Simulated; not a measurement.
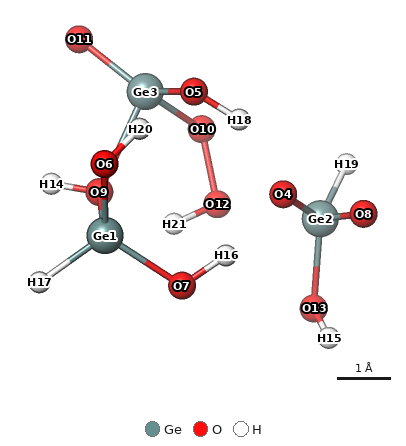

Figure 1. The structure as given in the input (ball-and-stick view, seen at a tilt; atoms are numbered from 1 in the order of the input). Sticks mark near contacts. Bond lengths as drawn: Ge–H 1.53 Å, Ge–O 1.65 to 2.11 Å, H–O 0.98 to 1.01 Å and O–O 1.46 Å.

Single-point calculation of Ge3H8O10

The run: single-point calculation of Ge3H8O10, multiplicity 3. Method and program: UKS r2SCAN-D4/def2-SVP.

The geometry comes from this level: PBE-D4/def2-SVP.

**The input**
```yaml
crystal:
  periodic: [false, false, false]
  atoms:
    - {symbol: Ge, position_ang: [-1.968407, 1.124797, 0.723922]}
    - {symbol: Ge, position_ang: [0.955360, -1.878194, -1.452307]}
    - {symbol: Ge, position_ang: [1.490539, 1.274433, 1.138421]}
    - {symbol: O, position_ang: [-0.007441, -1.760388, 0.140551]}
    - {symbol: O, position_ang: [0.750922, -0.118048, 1.990235]}
    - {symbol: O, position_ang: [-1.747452, 0.836503, 2.441060]}
    - {symbol: O, position_ang: [-2.082386, -0.233948, -0.381395]}
    - {symbol: O, position_ang: [0.177718, -3.206250, -0.436780]}
    - {symbol: O, position_ang: [-0.272684, 1.876925, 0.144433]}
    - {symbol: O, position_ang: [2.190279, 0.693764, -0.504644]}
    - {symbol: O, position_ang: [2.098988, 2.652851, 1.813159]}
    - {symbol: O, position_ang: [1.172737, 0.275902, -1.468679]}
    - {symbol: O, position_ang: [0.041804, -1.700740, -2.961165]}
    - {symbol: H, position_ang: [-0.204023, 2.855097, 0.212259]}
    - {symbol: H, position_ang: [-0.758218, -2.260958, -2.906559]}
    - {symbol: H, position_ang: [-1.459223, -0.985447, -0.127246]}
    - {symbol: H, position_ang: [-3.031287, 2.189378, 0.431894]}
    - {symbol: H, position_ang: [0.648944, -0.940514, 1.415850]}
    - {symbol: H, position_ang: [2.480807, -1.935610, -1.497102]}
    - {symbol: H, position_ang: [-0.871630, 0.367899, 2.557796]}
    - {symbol: H, position_ang: [0.394650, 0.872548, -1.273714]}
basis:
  gaussian: {orbitals: def2-SVP, initial_orbitals: start.molden}
magnetization: {spin_polarized: true, initial_magnetization: 2}
hamiltonian: {xc: r2scan, dispersion: d4}
scf: {omitted_lower_state_checks: [starts]}
output: {orbitals: {seedname: orbitals}}
```

Machine: 4 threads of Intel Xeon @ 2.50GHz, 180 GiB of memory available, shared host.

Run as:
```bash
dft run in.yaml --threads 4 --pin off --events-out ev --progress --plain --max-ram 6963MiB
```

**Log**
```
Functional definition: r2SCAN
  name "r2SCAN"
  cite "Furness, Kaplan, Ning, Perdew & Sun, J. Phys. Chem. Lett. 11, 8208 (2020) doi:10.1021/acs.jpclett.0c02405"
  cite "Furness, Kaplan, Ning, Perdew & Sun, J. Phys. Chem. Lett. 11, 9248 (2020) doi:10.1021/acs.jpclett.0c03077"
  parent r2scan
  parameter k0 = 0.174
  parameter k1 = 0.065
  parameter a1 = 4.9479
  exchange = r2scan_x(k0 = k0, k1 = k1, a1 = a1)
  correlation = r2scan_c
these checks for a lower state are left out or cut short: starts
2947 factors; their error is unknown
mean field evaluation 1: about -190103.8625 eV, gradient 5.2e0 eV
mean field evaluation 2: about -190103.9851 eV, gradient 1.6e-1 eV
mean field evaluation 4: about -190103.8559 eV, gradient 4.0e-3 eV
mean field -190103.85591573 eV, -6986.1878478814 hartree, gradient 2.9e-5 eV, S^2 2.016816; 0 other end points of the search recorded, 0 dependent functions left out
reference -190103.85593138 eV, -6986.1878484565 hartree; 93, 91 occupied and 183, 185 virtual orbitals, 2947 factors
Total energy: -190104.07637713 eV, -6986.1959496884 hartree
Checks for a lower state left out: starts
```

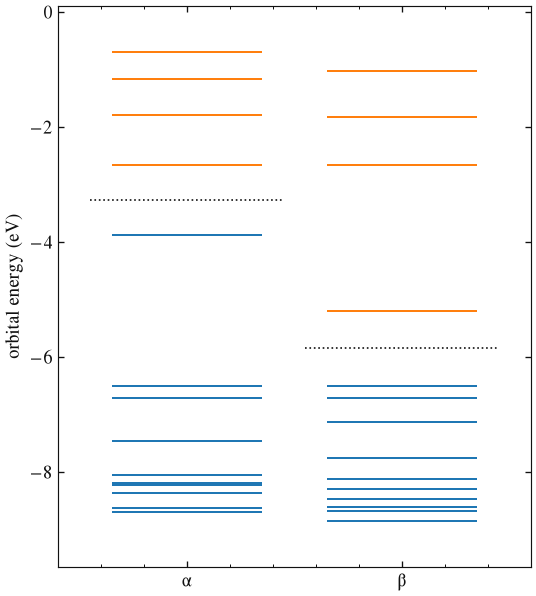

Figure 2. Orbital energies near the frontier for α and β spins; the dotted line parts filled from empty levels, and levels within 0.02 eV of each other stand side by side. α: highest filled −3.88 eV, lowest empty −2.67 eV, 1.21 eV apart; β: highest filled −6.50 eV, lowest empty −5.20 eV, 1.30 eV apart.

**Key numbers**

- outcome: converged
- total energy: −190104.0764 eV
- mean-field energy: −190103.8559 eV
- dispersion energy: −0.2204 eV
- ⟨S²⟩: 2.017
- SCF solution under orbital rotations: stable
- HOMO (either spin): −3.88 eV
- LUMO (either spin): −5.20 eV
- wall time: 48 s (CPU time 3 min)
- peak memory: 0.91 GiB
